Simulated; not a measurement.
# TiNi: a closer look at a trial structure, part 2 of 3

The task, for TiNi: see whether it has a gap, which orbitals make up the states near it and how charge is shared, tighten the relaxation and test it by its phonons.

DFT PBE, scalar-relativistic, plane waves, PAW. Earlier steps stand in the parts before.

## Step 4: Relaxing to 0.001 eV/Å, on the response runs' mesh and smearing

input.yaml reads:

```yaml
crystal:
  lattice:
    - [4.1661006723, 0.0, 0.0]
    - [0.0, 2.8472993515, 0.0]
    - [0.0, 0.0, 4.6018065832]
  atoms:
    - { symbol: Ti, position: [0.25, 0.5, 0.7239651244] }
    - { symbol: Ti, position: [0.75, 0.5, 0.2760348756] }
    - { symbol: Ni, position: [0.25, 0.0, 0.1836489332] }
    - { symbol: Ni, position: [0.75, 0.0, 0.8163510668] }
basis:
  ecutwfc: 420
kpoints:
  mp_grid: { grid: [12, 16, 10] }
hamiltonian:
  xc: pbe
scf:
  occupations: { method: fermi_dirac, width: 0.15 }
output:
  forces: true
  stress: true
  eigenvalues: true
  write_density: true
  write_potential: true
  elf: true
  volumetric_format: npy
relax:
  adjacent_minimum: "off"
  f_tol: 0.001
  max_steps: 60
  cell: { stress_tol: 0.01 }
```

On the command line:

```bash
dft run input.yaml --threads 1 --pin off --max-ram 2560MiB --backend cpu --events-out ev --progress --plain --runs-dir out
```

The program printed:

```text
Warning: RAYON_NUM_THREADS=1 ignored (pool sized by the plan → 1); use --threads N
band count auto-derived: 37 (N_el = 60.0; filled up to band 30; 36 by the electrons, moments and atoms)
Engine: dft, aarch64-unknown-linux-gnu
Pseudopotentials: kind: paw
Pseudopotential: Ti, paw, valence charge 12, recommended cutoff 420 eV (normal), Ti.paw
Pseudopotential: Ni, paw, valence charge 18, recommended cutoff 420 eV (normal), Ni.paw
Functional definition: PBE
  parameter kappa = 0.804
  parameter beta = 0.06672455060314922
  exchange = pbe_x(kappa = kappa, mu = beta*pi^2/3)
  correlation = pbe_c(beta = beta)
Crystal: 4 atoms, lattice volume = 54.587 Å³
Basis set: ecut = 420 eV, 1075 PW (Γ), exchange–correlation on 60×40×64 points (8 copies of the dense FFT grid, shifted against one another)
Bands: 37, of which v1, the nominal top of the filled ones, is band 30 counted from 1 (29 counted from 0)
Symmetry: 8 space group operations
Space group: Pmma (ITA 51), of the structure as read, at distance tolerance 3.8e-5 Å
k-points: 378 of 1920
Non-local potential: Ti, projectors of the file, l = 0: 3, l = 1: 2, l = 2: 3, l = 3: 1
Non-local potential: Ni, projectors of the file, l = 0: 3, l = 1: 2, l = 2: 3, l = 3: 1
PAW form: soft (Blöchl's): semilocal exchange-correlation on the pseudo side does not see the compensation charge
PAW one-centre angular grid: Ti, 590 points (default); XC on 64 Gauss nodes
PAW one-centre angular grid: Ni, 590 points (default); XC on 64 Gauss nodes
Initial density: superposition of atomic densities (neutral atoms: chi_scale 0, normalization atom), corrected by the library's trained network
Initial wavefunctions: pseudopotential atomic-orbital guess
Functional: x = pbe(κ = 0.804, μ = 0.2195149727645171), c = pbe(β = 0.06672455060314922)
SCF iter   1: F=—  HF=-16680.499604 eV  |F-HF|=—  |Δ(HF+E_count)|=         —  Δρ=4.42e-3  dr2=6.11e-3  ethr=1.77e-3  ⟨swp⟩=3.5  Hψ=42317  notcnv=0
preconditioner: auto → Kerker (q_TF=auto, 2.772 Å⁻¹)  [metal: Δε(μ)=0.001 eV  Ē_g=3.835 eV  σ=0.150 eV  W_gap=0.00  n_scr=20 (ndim 8)  ℏωp=26.6 eV  f_vac=0.000  D(μ)=4.53/eV (n_scr^D=54)]
SCF iter   2: F=—  HF=-16680.498978 eV  |F-HF|=—  |Δ(HF+E_count)|=   6.25e-4  Δρ=2.19e-3  dr2=2.20e-3  ethr=1.02e-5  ⟨swp⟩=2.0  Hψ=28071  notcnv=0
SCF iter   3: F=—  HF=-16680.498766 eV  |F-HF|=—  |Δ(HF+E_count)|=   2.13e-4  Δρ=5.43e-4  dr2=2.87e-4  ethr=3.67e-6  ⟨swp⟩=2.1  Hψ=19217  notcnv=0
SCF iter   4: F=—  HF=-16680.498735 eV  |F-HF|=—  |Δ(HF+E_count)|=   3.09e-5  Δρ=3.07e-4  dr2=3.60e-5  ethr=4.79e-7  ⟨swp⟩=2.0  Hψ=19282  notcnv=0
SCF iter   5: F=—  HF=-16680.498728 eV  |F-HF|=—  |Δ(HF+E_count)|=   6.70e-6  Δρ=7.80e-5  dr2=3.12e-6  ethr=6.01e-8  ⟨swp⟩=2.0  Hψ=19384  notcnv=0
SCF iter   6: F=—  HF=-16680.498728 eV  |F-HF|=—  |Δ(HF+E_count)|=   4.63e-8  Δρ=2.57e-5  dr2=2.38e-7  ethr=5.20e-9  ⟨swp⟩=2.4  Hψ=19184  notcnv=0
SCF iter   7: F=-16680.498728 eV  HF=-16680.498728 eV  |F-HF|=1.59e-8  |Δ(HF+E_count)|=   1.53e-8  Δρ=7.20e-6  dr2=1.69e-8  ethr=1.67e-10  ⟨swp⟩=7.4  Hψ=86946  notcnv=0
the search or the solves at the SCF's close seem to have found levels that the self-consistency loop had missed (the run counts 2). By its estimate they hold 2.21e-10 electrons. The energies and the density leave them out; if the run goes on with those levels, later outputs use occupations computed again with them
SCF 1 converged in 7 iterations: F = -16680.498728 eV  dr2 = 1.69e-8
relax step   1: F+E_penalty+E_count = -16680.49872805 eV  Δ(F+E_penalty+E_count) = +0.000e0 eV  max|allowed force component| = 8.454e-2 eV/Å  Δτ_max = 0.0000 Å  P = +0.408 GPa  Ω = 54.587 Å³  (7 SCF iters, dr2 threshold 1.00e-7 eV, accepted)
Crystal: 4 atoms, lattice volume = 54.499 Å³
Basis set: ecut = 420 eV, 1067 PW (Γ), exchange–correlation on 60×40×64 points (8 copies of the dense FFT grid, shifted against one another)
Initial density: handed on by an earlier stage of this run
Initial wavefunctions: those handed on with the density
iter 1 solved again at ethr=8.25e-6 eV; its pass at ethr=3.10e-3 eV (dr2=4.95e-3 eV) is discarded
SCF iter   1: F=—  HF=-16680.502490 eV  |F-HF|=—  |Δ(HF+E_count)|=         —  Δρ=2.27e-3  dr2=4.79e-3  ethr=8.25e-6  ⟨swp⟩=2.0  Hψ=58684  notcnv=0
preconditioner: auto → Kerker (q_TF=auto, 2.772 Å⁻¹)  [metal: Δε(μ)=0.001 eV  Ē_g=3.834 eV  σ=0.150 eV  W_gap=0.00  n_scr=20 (ndim 8)  ℏωp=26.6 eV  f_vac=0.000  D(μ)=4.62/eV (n_scr^D=54)]
SCF iter   2: F=—  HF=-16680.502087 eV  |F-HF|=—  |Δ(HF+E_count)|=   4.03e-4  Δρ=1.05e-3  dr2=1.57e-3  ethr=7.99e-6  ⟨swp⟩=1.0  Hψ=13986  notcnv=0
SCF iter   3: F=—  HF=-16680.501800 eV  |F-HF|=—  |Δ(HF+E_count)|=   2.87e-4  Δρ=4.65e-4  dr2=1.67e-4  ethr=2.62e-6  ⟨swp⟩=2.2  Hψ=18836  notcnv=0
SCF iter   4: F=—  HF=-16680.501764 eV  |F-HF|=—  |Δ(HF+E_count)|=   3.67e-5  Δρ=2.01e-4  dr2=1.79e-5  ethr=2.78e-7  ⟨swp⟩=2.0  Hψ=19151  notcnv=0
SCF iter   5: F=—  HF=-16680.501761 eV  |F-HF|=—  |Δ(HF+E_count)|=   2.62e-6  Δρ=4.23e-5  dr2=1.00e-6  ethr=2.99e-8  ⟨swp⟩=2.2  Hψ=18916  notcnv=0
SCF iter   6: F=-16680.501761 eV  HF=-16680.501761 eV  |F-HF|=1.40e-8  |Δ(HF+E_count)|=   9.19e-8  Δρ=8.40e-6  dr2=2.86e-8  ethr=6.67e-10  ⟨swp⟩=9.0  Hψ=102948  notcnv=0
SCF 2 converged in 6 iterations: F = -16680.501761 eV  dr2 = 2.86e-8
relax step   2: F+E_penalty+E_count = -16680.50176087 eV  Δ(F+E_penalty+E_count) = -3.033e-3 eV  max|allowed force component| = 3.705e-2 eV/Å  Δτ_max = 0.0082 Å  P = +0.392 GPa  Ω = 54.499 Å³  energy of the carried Pulay correction = +1.893e-5 eV  (6 SCF iters, dr2 threshold 4.00e-7 eV, accepted)
Crystal: 4 atoms, lattice volume = 54.601 Å³
Basis set: ecut = 420 eV, 1077 PW (Γ), exchange–correlation on 60×40×64 points (8 copies of the dense FFT grid, shifted against one another)
iter 1 solved again at ethr=7.50e-6 eV; its pass at ethr=3.10e-3 eV (dr2=4.50e-3 eV) is discarded
SCF iter   1: F=—  HF=-16680.505447 eV  |F-HF|=—  |Δ(HF+E_count)|=         —  Δρ=2.47e-3  dr2=4.50e-3  ethr=7.50e-6  ⟨swp⟩=2.0  Hψ=61738  notcnv=0
preconditioner: auto → Kerker (q_TF=auto, 2.772 Å⁻¹)  [metal: Δε(μ)=0.002 eV  Ē_g=3.820 eV  σ=0.150 eV  W_gap=0.00  n_scr=20 (ndim 8)  ℏωp=26.6 eV  f_vac=0.000  D(μ)=4.75/eV (n_scr^D=62)]
SCF iter   2: F=—  HF=-16680.504878 eV  |F-HF|=—  |Δ(HF+E_count)|=   5.69e-4  Δρ=1.38e-3  dr2=1.86e-3  ethr=7.49e-6  ⟨swp⟩=1.0  Hψ=13987  notcnv=0
SCF iter   3: F=—  HF=-16680.504517 eV  |F-HF|=—  |Δ(HF+E_count)|=   3.61e-4  Δρ=2.78e-4  dr2=8.46e-5  ethr=3.10e-6  ⟨swp⟩=2.0  Hψ=18707  notcnv=0
SCF iter   4: F=—  HF=-16680.504480 eV  |F-HF|=—  |Δ(HF+E_count)|=   3.73e-5  Δρ=1.67e-4  dr2=1.34e-5  ethr=1.41e-7  ⟨swp⟩=2.0  Hψ=19763  notcnv=0
SCF iter   5: F=—  HF=-16680.504478 eV  |F-HF|=—  |Δ(HF+E_count)|=   2.50e-6  Δρ=5.97e-5  dr2=1.36e-6  ethr=2.23e-8  ⟨swp⟩=2.0  Hψ=21480  notcnv=0
SCF iter   6: F=-16680.504477 eV  HF=-16680.504477 eV  |F-HF|=4.34e-8  |Δ(HF+E_count)|=   5.45e-8  Δρ=1.29e-5  dr2=6.85e-8  ethr=6.67e-10  ⟨swp⟩=9.2  Hψ=104977  notcnv=0
SCF 3 converged in 6 iterations: F = -16680.504477 eV  dr2 = 6.85e-8
relax step   3: F+E_penalty+E_count = -16680.50447742 eV  Δ(F+E_penalty+E_count) = -2.717e-3 eV  max|allowed force component| = 2.721e-2 eV/Å  Δτ_max = 0.0148 Å  P = -0.207 GPa  Ω = 54.601 Å³  energy of the carried Pulay correction = -2.851e-6 eV  (6 SCF iters, dr2 threshold 4.00e-7 eV, accepted)
[... 12 lines left out ...]
relax step   4: F+E_penalty+E_count = -16680.50487567 eV  Δ(F+E_penalty+E_count) = -3.983e-4 eV  max|allowed force component| = 9.899e-3 eV/Å  Δτ_max = 0.0033 Å  P = +0.037 GPa  Ω = 54.490 Å³  energy of the carried Pulay correction = +2.079e-5 eV  (6 SCF iters, dr2 threshold 3.61e-7 eV, accepted)
[... 10 lines left out ...]
relax step   5: F+E_penalty+E_count = -16680.50503741 eV  Δ(F+E_penalty+E_count) = -1.617e-4 eV  max|allowed force component| = 6.600e-3 eV/Å  Δτ_max = 0.0044 Å  P = -0.012 GPa  Ω = 54.490 Å³  energy of the carried Pulay correction = +2.088e-5 eV  (6 SCF iters, dr2 threshold 7.42e-8 eV, accepted)
[... 11 lines left out ...]
relax step   6: F+E_penalty+E_count = -16680.50506421 eV  Δ(F+E_penalty+E_count) = -2.679e-5 eV  max|allowed force component| = 4.037e-3 eV/Å  Δτ_max = 0.0002 Å  P = +0.019 GPa  Ω = 54.473 Å³  energy of the carried Pulay correction = +2.433e-5 eV  (6 SCF iters, dr2 threshold 2.03e-8 eV, accepted)
[... 11 lines left out ...]
relax step   7: F+E_penalty+E_count = -16680.50506790 eV  Δ(F+E_penalty+E_count) = -3.694e-6 eV  max|allowed force component| = 1.160e-4 eV/Å  Δτ_max = 0.0004 Å  P = +0.000 GPa  Ω = 54.476 Å³  energy of the carried Pulay correction = +2.368e-5 eV  (6 SCF iters, dr2 threshold 5.99e-9 eV, accepted)
Initial wavefunctions: pseudopotential atomic-orbital guess (no wavefunctions were taken with the density)
iter 1 solved again at ethr=1.30e-8 eV; its pass at ethr=3.10e-3 eV (dr2=7.78e-6 eV) is discarded
SCF iter   1: F=—  HF=-16680.504969 eV  |F-HF|=—  |Δ(HF+E_count)|=         —  Δρ=2.85e-4  dr2=9.50e-7  ethr=1.30e-8  ⟨swp⟩=3.3  Hψ=85608  notcnv=0
preconditioner: auto → Kerker (q_TF=auto, 2.773 Å⁻¹)  [metal: Δε(μ)=0.002 eV  Ē_g=3.841 eV  σ=0.150 eV  W_gap=0.00  n_scr=20 (ndim 8)  ℏωp=26.6 eV  f_vac=0.000  D(μ)=4.71/eV (n_scr^D=54)]
SCF iter   2: F=—  HF=-16680.505023 eV  |F-HF|=—  |Δ(HF+E_count)|=   5.39e-5  Δρ=1.46e-4  dr2=2.97e-7  ethr=1.58e-9  ⟨swp⟩=1.0  Hψ=13991  notcnv=0
SCF iter   3: F=—  HF=-16680.505050 eV  |F-HF|=—  |Δ(HF+E_count)|=   2.74e-5  Δρ=1.06e-5  dr2=2.79e-8  ethr=4.94e-10  ⟨swp⟩=1.0  Hψ=13986  notcnv=0
SCF iter   4: F=—  HF=-16680.505050 eV  |F-HF|=—  |Δ(HF+E_count)|=   2.44e-8  Δρ=1.41e-6  dr2=4.42e-10  ethr=4.65e-11  ⟨swp⟩=2.0  Hψ=20367  notcnv=0
SCF iter   5: F=—  HF=-16680.505050 eV  |F-HF|=—  |Δ(HF+E_count)|=  5.97e-10  Δρ=1.02e-6  dr2=3.47e-10  ethr=1.00e-12  ⟨swp⟩=2.0  Hψ=23521  notcnv=0
SCF iter   6: F=—  HF=-16680.505050 eV  |F-HF|=—  |Δ(HF+E_count)|=  2.33e-10  Δρ=6.88e-8  dr2=2.24e-12  ethr=1.00e-12  ⟨swp⟩=1.0  Hψ=13987  notcnv=0
SCF iter   7: F=-16680.505050 eV  HF=-16680.505050 eV  |F-HF|=1.09e-11  |Δ(HF+E_count)|=    0.00e0  Δρ=2.75e-8  dr2=5.18e-13  ethr=1.00e-12  ⟨swp⟩=5.0  Hψ=51960  notcnv=0
SCF 8 converged in 7 iterations: F = -16680.505050 eV  dr2 = 5.18e-13
relax step   8: F+E_penalty+E_count = -16680.50505037 eV  Δ(F+E_penalty+E_count) = +1.753e-5 eV  max|allowed force component| = 1.239e-4 eV/Å  Δτ_max = 0.0000 Å  P = +0.004 GPa  Ω = 54.476 Å³  stress off target by 5.40e-3 GPa  SCF on the basis re-selected at this cell (its energy is not comparable with the rows above)  (7 SCF iters)
basis re-selected at this cell: Δ(F+E_penalty+E_count) = +1.753e-5 eV, ΔP = +0.004 GPa vs the last step (what re-selecting the basis moved, of the pressure what is left beyond the Pulay correction that the steps carried, after the strain that the cell walked since its last selection, with what the two solves' SCF thresholds leave and, on support functions, any second-order correction that the steps lacked; it is no measure of the basis error at this ecutwfc). This SCF's stress stands 5.40e-3 GPa from its target on what of the cell is left free (relax.cell.stress_tol is 1.00e-2 GPa) and its largest allowed force component is 1.24e-4 eV/Å (relax.f_tol is 1.00e-3 eV/Å): within both
SCF converged after 7 iterations
Free energy (F): -16680.505050 eV
Harris-Foulkes:  -16680.505050 eV  (|F-HF|=1.09e-11)
Internal energy: -16680.158932 eV  (E = F + TS)
E sigma→0 (E₀):  -16680.331991 eV
Entropy (-TS):   -0.346119 eV (-86.530 meV/atom)
Fermi energy:    15.959327 eV
--- Per-component energies (eV) ---
  E_band       = -916.019312
  E_kinetic    = 1111.810436
  E_local      = -9364.505362  (includes V_loc(G=0)·N_el)
  E_nonlocal   = 1280.875504
  E_hartree    = 3953.875233
  E_xc         = -366.397329
  E_vxc        = -465.054350  (∫ρ·V_xc dr)
  E_paw        = -5351.340972  (= ΣΔE_a)
  E_vpaw       = -1386.897353  (= ΣTr[D̂ρ^β])
  E_aug_tail   = 0.001359  (compensation charges beyond the density's cutoff)
  E_ewald      = -7944.477801
  E_smearing   = -0.346119  (= −TS)
  E_closure    = 0.000000  (closes the sum)
  Σ components = -16680.505050   (vs F -16680.505050, Δ=0.00e0)
--- Forces (eV/Å), atoms counted from 1 ---
  atom   1  Ti    -0.00000000     0.00000000    -0.00012390
  atom   2  Ti     0.00000000    -0.00000000     0.00012390
  atom   3  Ni     0.00000000    -0.00000000     0.00004084
  atom   4  Ni    -0.00000000     0.00000000    -0.00004084
  max |Σ_I F_I| component: 3.39e-20 eV/Å
--- Stress (GPa, compression-positive) ---
        0.004608       0.000000       0.000000
        0.000000       0.005400      -0.000000
        0.000000      -0.000000       0.002992
  P = ⅓ Tr σ = 0.0043 GPa (0.043 kbar)
--- Band table (eV; the first three rows and the last of 378) ---
  k-point 0: bands = ["-87.4920", "-87.4887", "-47.9235", "-47.8986", "-47.8645", "-47.8544", "-47.8507", "-47.8494", "-41.0235", "-40.9771", "-17.3777", "-17.3683", "-17.1839", "-17.1706", "-17.0000", "-16.9660", "8.3121", "11.6797", "12.2780", "12.2973", "12.3254", "13.6837", "13.8802", "13.9035", "14.2615", "14.3446", "14.5411", "14.7751", "15.5598", "16.0696", "16.3159", "16.3211", "16.6958", "18.3666", "18.5069", "18.6281", "18.7381"]
  k-point 1: bands = ["-87.4920", "-87.4887", "-47.9234", "-47.8987", "-47.8644", "-47.8544", "-47.8507", "-47.8495", "-41.0228", "-40.9777", "-17.3750", "-17.3649", "-17.1868", "-17.1753", "-16.9996", "-16.9665", "8.3936", "11.6799", "12.2703", "12.3329", "12.3566", "13.6929", "13.8713", "13.9065", "14.2528", "14.3567", "14.4712", "14.6877", "15.4900", "16.0539", "16.3092", "16.3195", "16.6387", "18.3303", "18.4987", "18.5576", "18.6762"]
  k-point 2: bands = ["-87.4920", "-87.4888", "-47.9233", "-47.8988", "-47.8643", "-47.8543", "-47.8507", "-47.8498", "-41.0207", "-40.9795", "-17.3673", "-17.3552", "-17.1947", "-17.1884", "-16.9984", "-16.9680", "8.6333", "11.6090", "12.2969", "12.4251", "12.4368", "13.7183", "13.7603", "13.9791", "14.2285", "14.2781", "14.3871", "14.4936", "15.3790", "16.0155", "16.2836", "16.2908", "16.5317", "18.1199", "18.2324", "18.4786", "18.5191"]
  k-point 377: bands = ["-87.4883", "-87.4883", "-47.9108", "-47.9108", "-47.8827", "-47.8827", "-47.8517", "-47.8517", "-40.9379", "-40.9379", "-17.4743", "-17.4743", "-17.3342", "-17.3342", "-17.1072", "-17.1072", "11.7383", "11.7383", "12.2310", "12.2310", "13.3010", "13.3010", "13.3098", "13.3098", "14.6676", "14.6676", "15.5086", "15.5086", "16.5316", "16.5316", "16.7986", "16.7986", "17.2527", "17.2527", "18.2190", "18.2190", "18.3320"]
--- Relaxed structure (7 steps of the walk, 7 accepted, 1 SCFs on fresh bases) ---
  F+E_penalty+E_count = -16680.50505037 eV   max|allowed force component| = 1.239e-4 eV/Å   (the final SCF, on the basis selected at the relaxed cell)
  cell:  # Å, volume = 54.4765 Å³
    - [4.241157593014692, -2.009386288266195e-33, -2.141582754599497e-33]
    - [-7.950709533266475e-34, 2.8018241657239473, 6.938801047214377e-33]
    - [-2.365557242557649e-33, 1.1214493594347374e-32, 4.584412109925943]
  atoms:
    - { symbol: Ti, position: [0.25, 0.49999999999999994, 0.7205098743212166] }
    - { symbol: Ti, position: [0.7499999999999998, 0.49999999999999994, 0.2794901256787836] }
    - { symbol: Ni, position: [0.25, -3.7836452358761073e-34, 0.1861950035707977] }
    - { symbol: Ni, position: [0.7499999999999998, 3.31861621247233e-34, 0.8138049964292023] }
```

It took 4.7 min on 1 thread of Arm Neoverse V2, shared host; peak memory 0.79 GiB.

Step by step:

| step | E - E(step 1) (eV/cell) | largest force component (eV/Å) | pressure (GPa) | volume (Å³) |
| --- | --- | --- | --- | --- |
| 1 | 0.0000 | 0.0845 | 0.41 | 54.59 |
| 2 | -0.0030 | 0.0370 | 0.39 | 54.50 |
| 3 | -0.0057 | 0.0272 | -0.21 | 54.60 |
| 4 | -0.0061 | 0.0099 | 0.04 | 54.49 |
| 5 | -0.0063 | 0.0066 | -0.01 | 54.49 |
| 6 | -0.0063 | 0.0040 | 0.02 | 54.47 |
| 7 | -0.0063 | 0.0001 | 0.00 | 54.48 |
| 8 | -0.0063 | 0.0001 | 0.00 | 54.48 |

Step 1 is the start. Step 8 repeats the geometry before it on a plane-wave basis chosen anew for that cell, so its energy need not be comparable with the rows above.

|  | before | after | change |
| --- | --- | --- | --- |
| a (Å) | 4.166 | 4.241 | +1.8 % |
| b (Å) | 2.847 | 2.802 | -1.6 % |
| c (Å) | 4.602 | 4.584 | -0.4 % |
| volume (Å³/atom) | 13.65 | 13.62 | -0.2 % |
| shortest distance (Å) | 2.550 | 2.553 | +0.1 % |
| space group (0.01 Å) | Pmma | Pmma | same |

Forces and stress were held to the start's 8 operations: a distortion of lower symmetry was not tested.

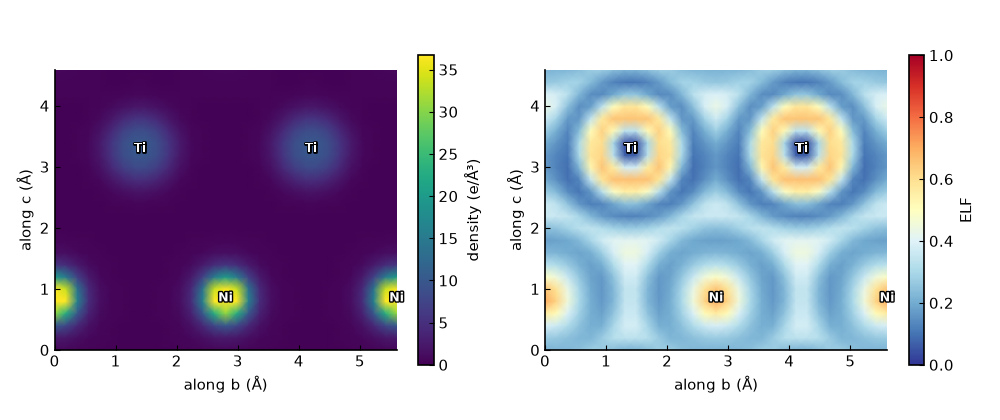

Density (left) and ELF (right) in a lattice plane of the grid's cell (edges 2.80 and 4.58 Å, at 0.250 of the third edge), which holds Ti and Ni. Only atoms in the plane are labelled; the density scale stops at 36.71 e/Å³. Both are smooth fields of the valence electrons: close to the nuclei they are not physical.

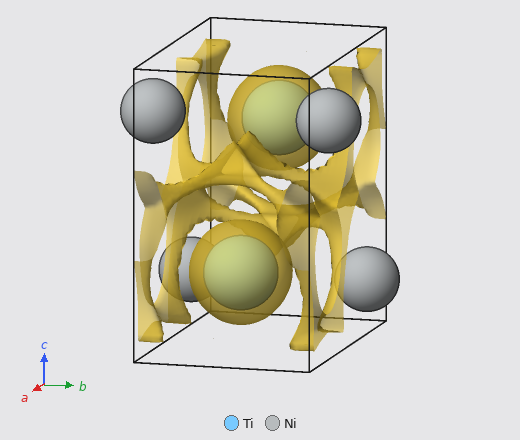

Surface of ELF = 0.40, drawn in one cell.

The highest ELF values outside the cores: 0.46 between the atoms, 1.5 Å from Ni.

(Continued in part 3 of 3.)
